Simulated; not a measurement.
# How the atoms sit in LaSi₂

LaSi₂ (space group I4₁/amd, No. 141), with a = 4.351 Å and c = 13.714 Å. This is the relaxed structure, by r²SCAN with rVV10 dispersion.

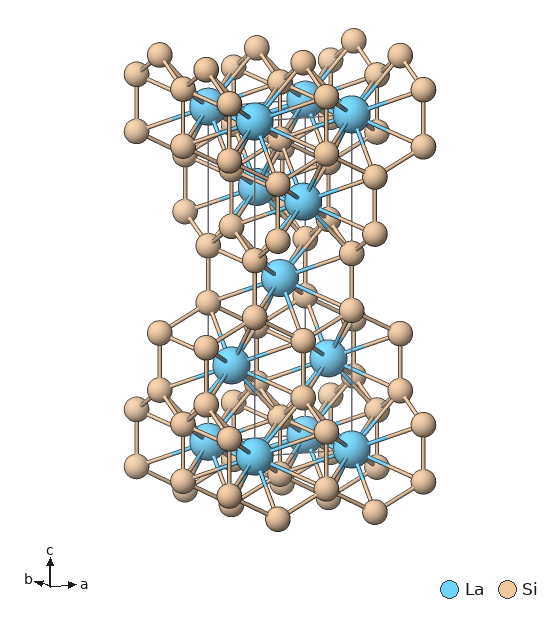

Atoms beyond the cell are drawn where they complete the neighbours of those inside.

Each La has twelve Si neighbours, four at 3.14 Å and eight at 3.29 Å. Each Si is bound to six La and three Si. The bonds link all atoms into one three-dimensional net.

With 4 formula units in a cell of 259.6 Å³ the density is 4.99 g/cm³.

Run time: 81 s on 4 threads of Arm Neoverse V1, shared host (cell relaxation, r2SCAN+rVV10, LaSi2, 6 atoms, k-mesh 10×10×10, cutoff 500 eV).
